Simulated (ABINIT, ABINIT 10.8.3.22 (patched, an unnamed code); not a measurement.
## Quasiparticle gap of GaP (F-43m) in ABINIT

Wanted: ground state, empty states, screening and self-energy for GaP (F-43m).

Method: PBE and many-body steps on it, plane waves, in ABINIT 10.8.3.22 (patched build).

**Experimental background.**

- Gap 2.25 ± 0.04 eV: optical gap from Tauc plot (fundamental, indirect); spectroscopic ellipsometry, Tauc-Lorentz fit and Tauc plot; 300 K; film (GaP layer on Si reference sample) on Si (“Assessment of GaPSb/Si tandem material association properties for photoelectrochemical cells”, 2020, arxiv:2002.02774).

## (1) Starting point

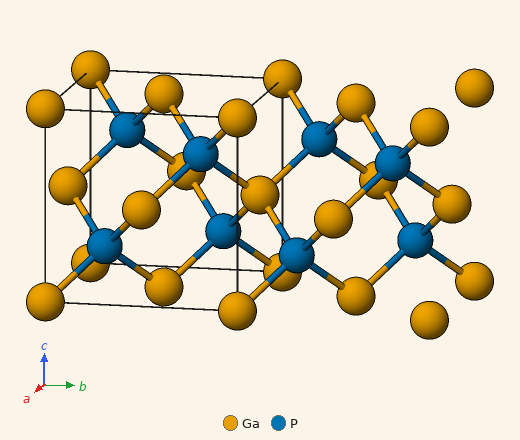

The starting structure, seen slightly off an axis (gallium orange, phosphorus blue). 1×2×1 cells are drawn. This picture shows the conventional cell, with its axes. Bonds to atoms that aren't drawn are left out. Some periodic images of atoms are drawn too.

Coordinates:

```cif
data_structure
_symmetry_space_group_name_H-M 'P 1'
_symmetry_Int_Tables_number 1
_cell_length_a 3.8541
_cell_length_b 3.8541
_cell_length_c 3.8541
_cell_angle_alpha 60.000
_cell_angle_beta 60.000
_cell_angle_gamma 60.000
_cell_volume 40.48
loop_
_atom_site_label
_atom_site_type_symbol
_atom_site_fract_x
_atom_site_fract_y
_atom_site_fract_z
_atom_site_occupancy
Ga1 Ga 0.00000 0.00000 0.00000 1
P2 P 0.25000 0.25000 0.25000 1
```

The cell and positions come from the Crystallography Open Database and are kept as given unless a step says otherwise.

## (2) Ground state

This step: ABINIT 10.8.3.22 (patched build); DFT, PBE, plane waves, norm-conserving pseudopotentials.

The ground-state density comes first.

run.abi reads:

```
acell 3*1.0 Angstrom
rprim 
  0.000000000000 2.725250000000 2.725250000000
  2.725250000000 0.000000000000 2.725250000000
  2.725250000000 2.725250000000 0.000000000000
ntypat 2
znucl 31 15
natom 2
typat 1 2
xred 
  0.000000000000 0.000000000000 0.000000000000
  0.250000000000 0.250000000000 0.250000000000
pp_dirpath "pseudos"
pseudos "Ga.upf, P.upf"
ecut 36
ngkpt 6 6 6
nshiftk 1
shiftk 0 0 0
kptopt 1
chksymbreak 0
nband 14
occopt 1
tolvrs 1e-10
nstep 60
prtwf 0
optforces 0
optstress 0
indata_prefix "in"
outdata_prefix "out"
tmpdata_prefix "tmp"
```

On the command line:

```bash
$ abinit run.abi > log
```

Numbers of over 12 decimals in the logs are rounded to 6 here.

Output:

```text
.Version 10.8.3.22 of ABINIT. v10.8.2 released Aug 2026.

 Symmetries : space group F-4 3 m (#216); Bravais cF (face-center cubic)
================================================================================
 Values of the parameters that define the memory need of the present run
     intxc =       0    ionmov =       0      iscf =       7    lmnmax =       6
     lnmax =       6     mgfft =      40  mpssoang =       3    mqgrid =    3001
     natom =       2  nloc_mem =       1    nspden =       1   nspinor =       1
    nsppol =       1      nsym =      24    n1xccc =    2501    ntypat =       2
    occopt =       1   xclevel =       2
-    mband =          14        mffmem =           1         mkmem =          16
       mpw =        2838          nfft =       64000          nkpt =          16
================================================================================
  Rough estimation (10% accuracy) of disk space for files :
================================================================================

--------------------------------------------------------------------------------
------------- Echo of variables that govern the present computation ------------
--------------------------------------------------------------------------------
 -outvars: echo values of preprocessed input variables --------
            acell      1.8897261259E+00  1.8897261259E+00  1.8897261259E+00 Bohr

      chksymbreak           0
             ecut      3.60000000E+01 Hartree
-          fftalg         112

              ixc     -101130
              kpt      0.00000000E+00  0.00000000E+00  0.00000000E+00
                       1.66666667E-01  0.00000000E+00  0.00000000E+00
                       3.33333333E-01  0.00000000E+00  0.00000000E+00
                       5.00000000E-01  0.00000000E+00  0.00000000E+00
                       1.66666667E-01  1.66666667E-01  0.00000000E+00
                       3.33333333E-01  1.66666667E-01  0.00000000E+00
                       5.00000000E-01  1.66666667E-01  0.00000000E+00
                      -3.33333333E-01  1.66666667E-01  0.00000000E+00
                      -1.66666667E-01  1.66666667E-01  0.00000000E+00
   [... 5 further rows ...]
                      -3.33333333E-01  3.33333333E-01  1.66666667E-01
                      -3.33333333E-01  5.00000000E-01  1.66666667E-01
         kptrlatt        6    0    0      0    6    0      0    0    6
          kptrlen      4.36989965E+01
P           mkmem          16
            natom           2
            nband          14
            ngfft          40      40      40
             nkpt          16
            nstep          60
             nsym          24
           ntypat           2
              occ      2.000000  2.000000  2.000000  2.000000  2.000000  2.000000
                       2.000000  2.000000  2.000000  0.000000  0.000000  0.000000
                       0.000000  0.000000
        optforces           0
        optstress           0
            prtwf           0
            rprim      0.0000000000E+00  2.7252500000E+00  2.7252500000E+00
[...]
spgroup         216

           tolvrs      1.00000000E-10

             xred      0.0000000000E+00  0.0000000000E+00  0.0000000000E+00
[...]
znucl       31.00000   15.00000

================================================================================

 chkinp: Checking input parameters for consistency.

================================================================================
== DATASET  1 ==================================================================
-   mpi_nproc: 1, omp_nthreads: -1 (-1 if OMP is not activated)

--- !DatasetInfo
iteration_state: {dtset: 1, }
dimensions: {natom: 2, nkpt: 16, mband: 14, nsppol: 1, nspinor: 1, nspden: 1, mpw: 2838, }
cutoff_energies: {ecut:  36.0, pawecutdg:  -1.0, }
electrons: {nelect:   1.80000000E+01, charge:   0.00000000E+00, occopt:   1.00000000E+00, tsmear:   1.00000000E-02, }

 Real(R)+Recip(G) space primitive vectors, cartesian coordinates (Bohr,Bohr^-1):
 R(1)=  0.0000000  5.1499761  5.1499761  G(1)= -0.0970878  0.0970878  0.0970878
 R(2)=  5.1499761  0.0000000  5.1499761  G(2)=  0.0970878 -0.0970878  0.0970878
 R(3)=  5.1499761  5.1499761  0.0000000  G(3)=  0.0970878  0.0970878 -0.0970878
 Unit cell volume ucvol=  2.7317795E+02 bohr^3
 Angles (23,13,12)=  6.00000000E+01  6.00000000E+01  6.00000000E+01 degrees

 getcut: wavevector=  0.0000  0.0000  0.0000  ngfft=  40  40  40
         ecut(hartree)=     36.000   => boxcut(ratio)=   2.03340

--- Pseudopotential description ------------------------------------------------
- Ga Generated using ONCVPSP code by D. R. Hamann
- 31.00000  13.00000  171031                  znucl, zion, pspdat
12 -101130 2 -1 1902                          pspcod,pspxc,lmax,lloc,mmax
     nproj     2     2     2
  pspatm : epsatm=   24.69408211
         --- l  ekb(1:nproj) -->
[...]
pspatm: atomic psp has been read  and splines computed

- P Generated using ONCVPSP code by D. R. Hamann
- 15.00000   5.00000  171031                  znucl, zion, pspdat
12 -101130 2 -1 1298                          pspcod,pspxc,lmax,lloc,mmax
     nproj     2     2     2
  pspatm : epsatm=    8.05910421
         --- l  ekb(1:nproj) -->
[...]
2   -3.154982   -0.827415
 pspatm: atomic psp has been read  and splines computed

   5.89557354E+02                                ecore*ucvol(ha*bohr**3)
--------------------------------------------------------------------------------

_setup2: Arith. and geom. avg. npw (full set) are    2816.310    2816.284

================================================================================

--- !BeginCycle
iteration_state: {dtset: 1, }
solver: {iscf: 7, nstep: 60, nline: 4, wfoptalg: 0, }
tolerances: {tolvrs: 1.00E-10, }

     iter   Etot(hartree)      deltaE(h)  residm     vres2
 ETOT  1  -82.069182503693    -8.207E+01 5.145E-01 6.633E+02
 ETOT  2  -83.294299830852    -1.225E+00 3.073E-02 7.987E+02
 ETOT  3  -83.410311470404    -1.160E-01 1.119E-02 1.054E+02
 ETOT  4  -83.426585702889    -1.627E-02 1.638E-03 6.539E+00
 ETOT  5  -83.427639963947    -1.054E-03 1.266E-03 1.325E-02
 ETOT  6  -83.427642427320    -2.463E-06 3.348E-04 5.072E-04
 ETOT  7  -83.427642407430     1.989E-08 7.681E-04 5.166E-04
 ETOT  8  -83.427642492990    -8.556E-08 2.667E-04 5.232E-05
 ETOT  9  -83.427642502174    -9.184E-09 6.469E-04 1.989E-07
 ETOT 10  -83.427642502213    -3.912E-11 2.349E-04 9.223E-10
 ETOT 11  -83.427642502211     2.586E-12 5.336E-04 5.027E-11

 At SCF step   11       vres2   =  5.03E-11 < tolvrs=  1.00E-10 =>converged.

--- !ResultsGS
iteration_state: {dtset: 1, }
comment   : Summary of ground state results
lattice_vectors:
- [  0.0000000,   5.1499761,   5.1499761, ]
- [  5.1499761,   0.0000000,   5.1499761, ]
- [  5.1499761,   5.1499761,   0.0000000, ]
lattice_lengths: [   7.28317,    7.28317,    7.28317, ]
lattice_angles: [ 60.000,  60.000,  60.000, ] # degrees, (23, 13, 12)
lattice_volume:   2.7317795E+02
convergence: {deltae:  2.586E-12, res2:  5.027E-11, residm:  5.336E-04, diffor:  0.000E+00, }
etotal    :  -8.34276425E+01
entropy   :   0.00000000E+00
fermie    :   1.60120980E-01
cartesian_stress_tensor: null
pressure_GPa: null
xred      :
- [  0.0000E+00,   0.0000E+00,   0.0000E+00, Ga]
- [  2.5000E-01,   2.5000E-01,   2.5000E-01,  P]
cartesian_forces: null
force_length_stats: {min: null, max: null, mean: null, }

 Integrated electronic density in atomic spheres:
 ------------------------------------------------
 Atom  Sphere_radius  Integrated_density
    1        2.00000         10.82685581
    2        2.00000          2.78963156
================================================================================

 ----iterations are completed or convergence reached----

 Mean square residual over all n,k,spin=   28.474E-07; max=  53.362E-05
 reduced coordinates (array xred) for    2 atoms
       0.000000000000      0.000000000000      0.000000000000
       0.250000000000      0.250000000000      0.250000000000
 rms dE/dt=  0.0000E+00; max dE/dt=  0.0000E+00; dE/dt below (all hartree)
    1       0.000000000000      0.000000000000      0.000000000000
    2       0.000000000000      0.000000000000      0.000000000000

 cartesian coordinates (angstrom) at end:
    1      0.000000     0.000000     0.000000
    2      1.362625     1.362625     1.362625
 length scales=  1.889726125908  1.889726125908  1.889726125908 bohr
              =  1.000000000000  1.000000000000  1.000000000000 angstroms
 prteigrs : about to open file out_EIG
 Fermi (or HOMO) energy (hartree) =   0.16012   Average Vxc (hartree)=  -0.36115
 Eigenvalues (hartree) for nkpt=  16  k points:
 kpt#   1, nband= 14, wtk=  0.00463, kpt=  0.0000  0.0000  0.0000 (reduced coord)
  -0.37540   -0.37540   -0.37540   -0.37183   -0.37183   -0.29902    0.16012    0.16012
   0.16012    0.22689    0.30296    0.30296    0.30296    0.48389
 prteigrs : prtvol=0 or 1, do not print more k-points.

--- !EnergyTerms
iteration_state     : {dtset: 1, }
comment             : Components of total free energy in Hartree
kinetic             :  6.52456636626777E+01
hartree             :  2.61228703786241E+01
xc                  : -2.30140176287549E+01
Ewald energy        : -4.82388119106609E+01
psp_core            :  2.15814399552328E+00
local_psp           : -6.85147225574125E+01
non_local_psp       : -3.71867684422073E+01
total_energy        : -8.34276425022106E+01
total_energy_eV     : -2.27018180371927E+03
band_energy         : -3.95991297089427E+00

== END DATASET(S) ==============================================================
================================================================================

 -outvars: echo values of variables after computation  --------
           etotal     -8.3427642502E+01
            nband          14
             nkpt          16
          spgroup         216
 [... the other variables as echoed above ...]

 Calculation completed.
```

Wall time 17 s (1 MPI rank of Arm Neoverse V2, shared host); peak memory 0.08 GiB.

This step gave:

```yaml
total_energy: -2270.1818 eV
gap: 1.653 eV
k_of_the_valence_top: 0, 0, 0
k_of_the_conduction_bottom: 0.5, 0.5, 0
least_direct_gap: 1.817 eV
```

The gap is indirect, with the least direct gap 0.16 eV higher.

(Part 1 of 3 ends here.)

[Paths, hosts, dates, memory and timing lines, banners, echoed tables and standing remarks are left out of the program output.]

[Logs are printed without paths, hosts, clocks, repeated set-up lines and the standing remarks that a program may print on its own settings, such as how far it seeks lower states.]

[Runs of the session that timed out or met a known fault of the program may be left out.]

[Hosts, paths, dates, database ids (printed as entryN), source tags and the programs' standing remarks are cut or masked in the printed files.]

[G0W0 gaps are taken among the corrected bands and points alone; a level outside them can change the order at an edge.]

[Where the unnamed code stands beside ABINIT at settings called matched, ABINIT's density can come from a denser mesh and the files from another edition; pairs whose starting gaps differed by over 0.03 eV were left out, so agreement reads better than it is.]
